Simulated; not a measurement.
# GdAl₂: magnetic order against temperature

GdAl₂ in the cubic space group Fd3̄m, with a = 7.884 Å. Classical Heisenberg spins (432 of them), simulated by Monte Carlo with exchange couplings computed with PBEsol with a Hubbard term (U − J = 6.0 eV on Gd, a chosen value on which the result depends).

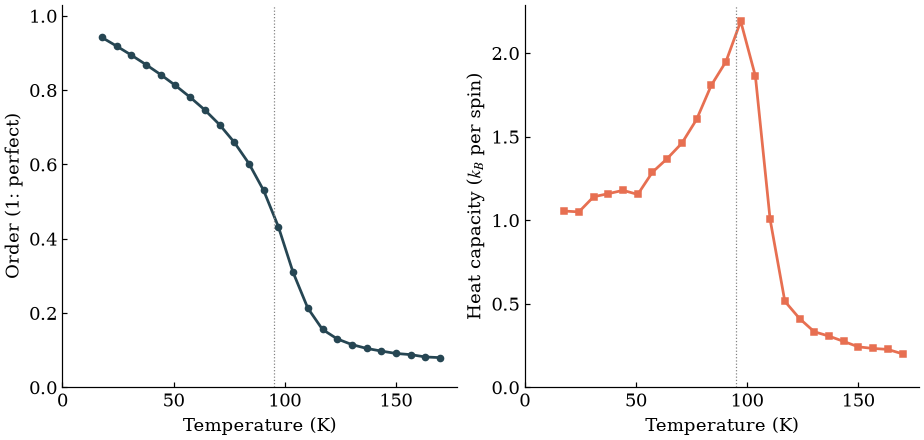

The heat capacity peaks near 95 K, where the ferromagnetic order breaks down; the grid of temperatures makes this uncertain by some 7 K. Mean-field theory with the same couplings puts the transition at 143 K, about 50 % higher, because it leaves out the fluctuations of neighbouring spins. Couplings and temperature belong to the order that was computed; the real material may order differently. Above the peak a little order remains because the simulated piece of crystal is finite, and the scatter of the points is statistical. Towards low temperature the heat capacity tends to one k_B per spin, not to zero: the spins are classical vectors.

Whether GdAl₂ takes this structure at room conditions isn't tested here.

Measured cost: 31 min on 4 threads of Arm Neoverse V2, shared host (SCF, exchange couplings and bands, from a saved state, PBEsol+U, spin-polarised, GdAl2, 6 atoms, k-mesh 10×10×10, cutoff 420 eV). The earlier runs whose files it reads are not counted.
